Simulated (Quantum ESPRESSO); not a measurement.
# Which phonons couple to the electrons of Pb

Lead (Pb, space group Fm3̄m, No. 225), a = 5.049 Å. Computed with PBE in Quantum ESPRESSO: phonons by linear response on 4 × 4 × 4 wavevectors, at the computed lattice constants.

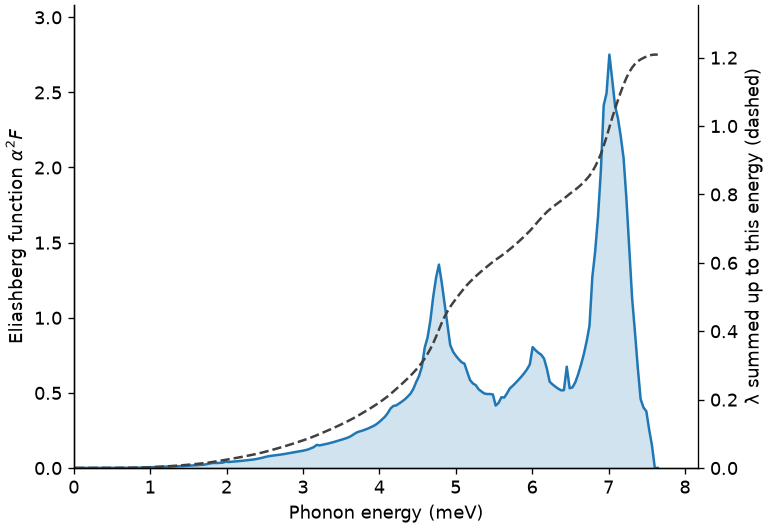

α²F counts the phonons at each energy, weighted by how strongly they scatter electrons at the Fermi level; λ is twice the integral of α²F(ω)/ω. The dashed line ends at λ = 1.21. Half of it comes from phonons under 5.5 meV, although α²F peaks at 7.0 meV: each phonon counts with one over its energy. The logarithmic mean of the phonon energies, weighted by the coupling, is 5.2 meV. With μ* = 0.1 for the Coulomb repulsion the Allen–Dynes formula turns these numbers into a superconducting transition near 5.8 K, an estimate that depends strongly on λ and μ*. The measured transition lies at 7.2 K.

Spin–orbit coupling is left out; with Pb in the crystal it can change these values noticeably.

Wall times in the study that this comes from, which may hold more runs than are used here (PBE, Pb, 1 atom, k-mesh 12×12×12, cutoff 62 Ry, q-mesh 4×4×4), on shared hosts:

| program | run | hardware | wall time |
| --- | --- | --- | --- |
| Quantum ESPRESSO's ph.x | phonons by linear response | 4 MPI ranks of Arm Neoverse V2 | 35 min |
| Quantum ESPRESSO's matdyn.x | phonon density of states, Eliashberg function | 1 thread of Arm Neoverse V2 | 4.4 s |

Each time is that of one step. Some steps read the files of earlier runs, which need not all be listed here.

[This study's Quantum ESPRESSO runs used version 7.5.]
